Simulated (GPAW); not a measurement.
## PbSe (Clausthalite): changed settings of a GW run in GPAW

A base run on PbSe (Clausthalite), then changed inputs.

Program: GPAW 26.7.0. Level of theory: PBE and many-body steps on it, plane waves. Results are calculated unless marked as measured.

## Step 1: Starting point

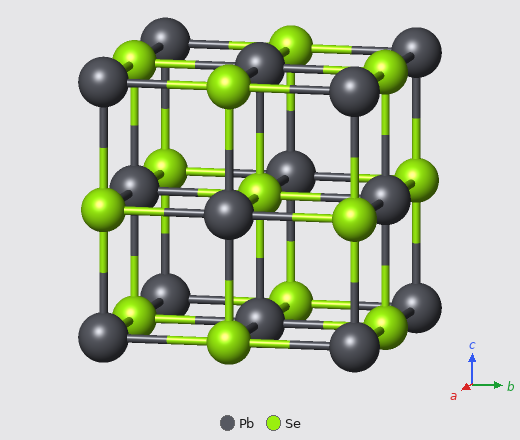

The starting structure, seen slightly off an axis (lead dark grey, selenium green). This picture shows the conventional cell, with its axes. Some periodic images of atoms are drawn too.

Coordinates:

```
Pb Se
1.0
     0.00000    3.06065    3.06065
     3.06065    0.00000    3.06065
     3.06065    3.06065    0.00000
Pb Se
1 1
Direct
  0.00000 0.00000 0.00000
  0.50000 0.50000 0.50000
```

The cell and positions come from the Crystallography Open Database and are kept as given unless a step says otherwise. Spin-orbit coupling is left out unless a step names it.

## Step 2: Base

This step: GPAW 26.7.0; G0W0 on PBE, plane waves, PAW.

G0W0 replaces the xc potential by the self-energy, built once from these orbitals. Only a window of levels is corrected, while the sums run over the empty bands that the input names.

The input, run.py:

```python
import json
import numpy as np
from gpaw.mpi import world
from gpaw.response.g0w0 import G0W0

gw = G0W0('full.gpw',
    filename='gw',
    kpts=[0, 7],
    bands=(8, 12),
    ecut=100,
    nbands=130,
    integrate_gamma='WS',
    mpa={'npoles': 4, 'wrange': [0, 40], 'varpi': 20.0, 'eta0': 0.01, 'eta_rest': 1.0, 'alpha': 1})
gw.calculate()
res = {mode: {k: v for k, v in r.items() if k != 'sigma_eskwn'}
       for mode, r in gw.all_results.items()}

if world.rank == 0:
    with open('result.json', 'w') as f:
        json.dump(res, f, default=lambda x: x.tolist())
```

The run is started by

```bash
$ mpirun -n 4 gpaw python run.py
```

Numbers of over 12 decimals in the logs are rounded to 6 here.

Log:

```text
Using integrator: PointIntegrator
FrequencyGridDescriptor(from 0.000+0.010j to 40.000+20.000j eV, 8 points)
Nonperiodic BCs:  [False False False]
Using integrator: PointIntegrator
FrequencyGridDescriptor(from 0.000+0.010j to 40.000+20.000j eV, 8 points)
Nonperiodic BCs:  [False False False]
  ___  _ _ _
 |   || | | |
 | | || | | |
 |__ ||_____|
 |___|

BZ k-points: Symmetries present (total): 48

  [... matrices ...]
64 k-points: 4 x 4 x 4 Monkhorst-Pack grid + [1/8,1/8,1/8]
8 k-points in the irreducible part of the Brillouin zone
       k-points in crystal coordinates                weights
   0:     0.00000000    0.00000000    0.00000000          1/64
   1:     0.25000000    0.25000000    0.00000000          6/64
   2:     0.25000000    0.25000000    0.25000000          8/64
   3:     0.50000000    0.25000000   -0.25000000          6/64
   4:     0.50000000    0.25000000    0.25000000         12/64
   5:     0.50000000    0.50000000    0.00000000          3/64
   6:     0.50000000    0.50000000    0.25000000         24/64
   7:     0.50000000    0.50000000    0.50000000          4/64

Distributing spins, k-points and bands (1 x 2 x 4) over 4 processes
Number of blocks: 1

Quasi particle states:
k-points (IBZ indices): [0, 7]
Band range: (8, 12)
  [... matrices ...]
Computational parameters:
Plane wave cut-off: 100 eV
Number of bands: 130
Coulomb cutoff: None
Broadening: 0.1 eV

fxc modes: GW
Kernel: RPA
Using multipole approximation:
  Number of poles: 4
  Energy range: Re(E[-1]) = 1.470 Hartree
  Imaginary range: Im(E[-1]) = 0.735 Hartree
  Imaginary shift: Im(E[1]) = 0.037 Hartree
  Imaginary Origin shift: Im(E[0])= 0.000 Hartree
Summing all q:

Calculating screened Coulomb potential
No Coulomb truncation
FrequencyGridDescriptor(from 0.000+0.010j to 40.000+20.000j eV, 8 points)
Removing empty qpoint cache files...

Calculating chi0 body with:
    Ground state adapter containing:
    Number of spins: 1
    Number of kpoints: 64
    Number of irreducible kpoints: 8
    Number of completely occupied states: 10
    Number of partially occupied states: 10
    Occupied states memory: 2.109375 M / cpu

    Linear response parametrization:
    q_c: [0.0, 0.0, 0.0]
    Number of frequency points: 8
    Planewave cutoff: 100.0
    Number of bands: 130
    Number of planewaves: 137
    Broadening (eta): 1e-06
    comm.size: 4
    kncomm.size: 4
    blockcomm.size: 1

    Memory estimate of potentially large arrays:
        chi0_wGG: 2.291138 M / cpu
Integrating chi0 body.

Symmetries of q_c:
    Direct symmetries (Uq -> q): 48
    Indirect symmetries (TUq -> q): 0
In total 48 allowed symmetries.

  [... matrices ...]
8 groups of equivalent kpoints. 87.5% reduction.

Integral kind: response function
Integrating chi0 head and wings.

Symmetries of q_c:
    Direct symmetries (Uq -> q): 48
    Indirect symmetries (TUq -> q): 0
In total 48 allowed symmetries.

  [... matrices ...]
8 groups of equivalent kpoints. 87.5% reduction.

Integral kind: response function wings

Calculating chi0 body with:
    Ground state adapter containing:
    Number of spins: 1
    Number of kpoints: 64
    Number of irreducible kpoints: 8
    Number of completely occupied states: 10
    Number of partially occupied states: 10
    Occupied states memory: 2.109375 M / cpu

    Linear response parametrization:
[... the further q-points ...]

Results:
f:      Occupation numbers
eps:     KS-eigenvalues [eV]
vxc:     KS vxc [eV]
exx:     Exact exchange [eV]
sigma:   Self-energies [eV]
dsigma:  Self-energy derivatives
Z:       Renormalization factors
qp:      QP-energies [eV]

k-point 0 (0): (0.000, 0.000, 0.000)                GW
band       f     eps     vxc     exx   sigma  dsigma       Z      qp
                                                                   GW
   8   1.000   4.214 -14.165 -16.750   2.194  -0.383   0.723   3.931
   9   1.000   4.214 -14.165 -16.750   2.194  -0.383   0.723   3.931
  10   0.000  10.793 -13.474  -8.567  -4.722  -0.386   0.722  10.926
  11   0.000  10.793 -13.474  -8.567  -4.722  -0.386   0.722  10.926

k-point 1 (7): (0.500, 0.500, 0.500)                GW
band       f     eps     vxc     exx   sigma  dsigma       Z      qp
                                                                   GW
   8   1.000   4.628 -14.794 -17.183   1.984  -0.364   0.733   4.331
   9   1.000   6.140 -15.903 -16.812   0.797  -0.321   0.757   6.055
  10   0.000   6.385 -11.271  -8.143  -3.180  -0.284   0.779   6.344
  11   0.000   7.779 -11.907  -8.446  -3.439  -0.295   0.772   7.796
```

The job ended after 54 s (4 MPI ranks of Intel Xeon Platinum 8375C at 2.90GHz (Ice Lake), shared host; peak memory 1.3 GiB).

Numbers from this step:

* G0W0 gap on the points computed: 0.2890 eV
* least direct G0W0 gap on the computed points: 0.2890 eV
* Z at the valence top: 0.7573
* Z at the conduction bottom: 0.7788
* starting gap on the mesh: 0.2446 eV
* k of the valence top: 0.5, 0.5, 0.5
* k of the conduction bottom: 0.5, 0.5, 0.5

The gap on the mesh goes from 0.24 eV to 0.29 eV, a correction of +0.04 eV.

## Step 3: Number of poles

Changes to run.py since step 2:

```diff
@@ -12,3 +12,3 @@
     integrate_gamma='WS',
-    mpa={'npoles': 4, 'wrange': [0, 40], 'varpi': 20.0, 'eta0': 0.01, 'eta_rest': 1.0, 'alpha': 1})
+    mpa={'npoles': 6, 'wrange': [0, 30], 'varpi': 20.0, 'eta0': 0.01, 'eta_rest': 1.0, 'alpha': 1})
 gw.calculate()
```

The run is started by

```bash
$ mpirun -n 4 gpaw python run.py
```

Log:

```text
Using integrator: PointIntegrator
FrequencyGridDescriptor(from 0.000+0.010j to 30.000+20.000j eV, 12 points)
Nonperiodic BCs:  [False False False]
Using integrator: PointIntegrator
FrequencyGridDescriptor(from 0.000+0.010j to 30.000+20.000j eV, 12 points)
Nonperiodic BCs:  [False False False]
  ___  _ _ _
 |   || | | |
 | | || | | |
 |__ ||_____|
 |___|

BZ k-points: Symmetries present (total): 48

  [... matrices ...]
64 k-points: 4 x 4 x 4 Monkhorst-Pack grid + [1/8,1/8,1/8]
8 k-points in the irreducible part of the Brillouin zone
       k-points in crystal coordinates                weights
   0:     0.00000000    0.00000000    0.00000000          1/64
   1:     0.25000000    0.25000000    0.00000000          6/64
   2:     0.25000000    0.25000000    0.25000000          8/64
[...]
6:     0.50000000    0.50000000    0.25000000         24/64
   7:     0.50000000    0.50000000    0.50000000          4/64

Distributing spins, k-points and bands (1 x 2 x 4) over 4 processes
Number of blocks: 1

Quasi particle states:
k-points (IBZ indices): [0, 7]
Band range: (8, 12)
  [... matrices ...]
Computational parameters:
Plane wave cut-off: 100 eV
Number of bands: 130
Coulomb cutoff: None
Broadening: 0.1 eV

fxc modes: GW
Kernel: RPA
Using multipole approximation:
  Number of poles: 6
  Energy range: Re(E[-1]) = 1.102 Hartree
  Imaginary range: Im(E[-1]) = 0.735 Hartree
  Imaginary shift: Im(E[1]) = 0.037 Hartree
  Imaginary Origin shift: Im(E[0])= 0.000 Hartree
Summing all q:

Calculating screened Coulomb potential
No Coulomb truncation
FrequencyGridDescriptor(from 0.000+0.010j to 30.000+20.000j eV, 12 points)
Removing empty qpoint cache files...

Calculating chi0 body with:
    Ground state adapter containing:
    Number of spins: 1
[...]
Number of frequency points: 12
    Planewave cutoff: 100.0
    Number of bands: 130
    Number of planewaves: 137
    Broadening (eta): 1e-06
    comm.size: 4
    kncomm.size: 4
    blockcomm.size: 1

    Memory estimate of potentially large arrays:
        chi0_wGG: 3.436707 M / cpu
Integrating chi0 body.

Symmetries of q_c:
    Direct symmetries (Uq -> q): 48
    Indirect symmetries (TUq -> q): 0
In total 48 allowed symmetries.

  [... matrices ...]
8 groups of equivalent kpoints. 87.5% reduction.

Integral kind: response function
Integrating chi0 head and wings.

Symmetries of q_c:
    Direct symmetries (Uq -> q): 48
    Indirect symmetries (TUq -> q): 0
In total 48 allowed symmetries.

  [... matrices ...]
8 groups of equivalent kpoints. 87.5% reduction.

Integral kind: response function wings

Calculating chi0 body with:
    Ground state adapter containing:
    Number of spins: 1
    Number of kpoints: 64
    Number of irreducible kpoints: 8
    Number of completely occupied states: 10
    Number of partially occupied states: 10
    Occupied states memory: 2.109375 M / cpu

    Linear response parametrization:
[... the further q-points ...]

Results:
f:      Occupation numbers
eps:     KS-eigenvalues [eV]
vxc:     KS vxc [eV]
exx:     Exact exchange [eV]
sigma:   Self-energies [eV]
dsigma:  Self-energy derivatives
Z:       Renormalization factors
qp:      QP-energies [eV]

k-point 0 (0): (0.000, 0.000, 0.000)                GW
band       f     eps     vxc     exx   sigma  dsigma       Z      qp
                                                                   GW
   8   1.000   4.214 -14.165 -16.750   2.173  -0.370   0.730   3.913
   9   1.000   4.214 -14.165 -16.750   2.173  -0.370   0.730   3.913
  10   0.000  10.793 -13.474  -8.567  -4.796  -0.457   0.686  10.869
[...]
k-point 1 (7): (0.500, 0.500, 0.500)                GW
band       f     eps     vxc     exx   sigma  dsigma       Z      qp
                                                                   GW
[...]
10   0.000   6.385 -11.271  -8.143  -3.195  -0.272   0.786   6.332
  11   0.000   7.779 -11.907  -8.446  -3.451  -0.288   0.777   7.787
```

Elapsed: 68 s, on 4 MPI ranks; peak memory 1.3 GiB; 4.5 min of CPU time.

Numbers from this step:

* G0W0 gap on the points computed: 0.2904 eV
* least direct G0W0 gap on the computed points: 0.2904 eV
* Z at the valence top: 0.7647
* Z at the conduction bottom: 0.7864
* starting gap on the mesh: 0.2446 eV
* k of the valence top: 0.5, 0.5, 0.5
* k of the conduction bottom: 0.5, 0.5, 0.5

Against G0W0 in GPAW (4×4×4 mesh, 130 bands, screening to 100 eV, multipole), the gap moves by +0.001 eV.

## Step 4: Side by side

Times are wall times on 4 MPI ranks of Intel Xeon Platinum 8375C at 2.90GHz (Ice Lake), shared host, good to a factor of about two.

```
            run   mesh  bands  screening cutoff (eV)  DFT gap (eV)  gap on the mesh (eV)  direct (eV)  time
           base  4×4×4    130                    100         0.245                 0.289        0.289  54 s
number of poles  4×4×4    130                    100         0.245                 0.290        0.290  68 s
```

## Step 5: What came out

```
base            : 0.289 eV
number of poles : 0.290 eV
known limits    : not at the basis limit; model gap, bands may invert with spin-orbit coupling; no spin-orbit coupling; coarse k mesh
```

In words: Number of poles: +0.001 eV against base. Bands and cutoff are finite, so the gap is not at the basis limit. The miss can reach some tenths of an eV and take either sign; the mesh is an error of its own. These stock PAW sets were not made for GW; the filled d or f shell of Se lies in the frozen core, which bears on start and correction. In the G0W0 runs levels were corrected at 2 k points alone, so a gap called «on the mesh» is the least over those, and an edge elsewhere would be missed. The 4×4×4 mesh is coarse for this cell, which bears on the long-range parts of exchange and screening. Where an edge is built on 6p states of lead, bismuth or thallium, scalar-relativistic gaps usually stand too wide, by a few tenths to over one eV. With atoms this heavy and so narrow a gap, spin-orbit coupling can invert the bands. These scalar-relativistic gaps are then model values, not to be set against experiment, and a spin-orbit change taken from DFT can't simply be added.

[Paths, hosts, dates, memory and timing lines, banners, echoed tables and standing remarks are left out of the program output.]

[Logs are printed without paths, hosts, clocks, repeated set-up lines and the standing remarks that a program may print on its own settings, such as how far it seeks lower states.]

[Runs of the session that timed out or met a known fault of the program may be left out.]

[Hosts, paths, dates, database ids (printed as entryN), source tags and the programs' standing remarks are cut or masked in the printed files.]
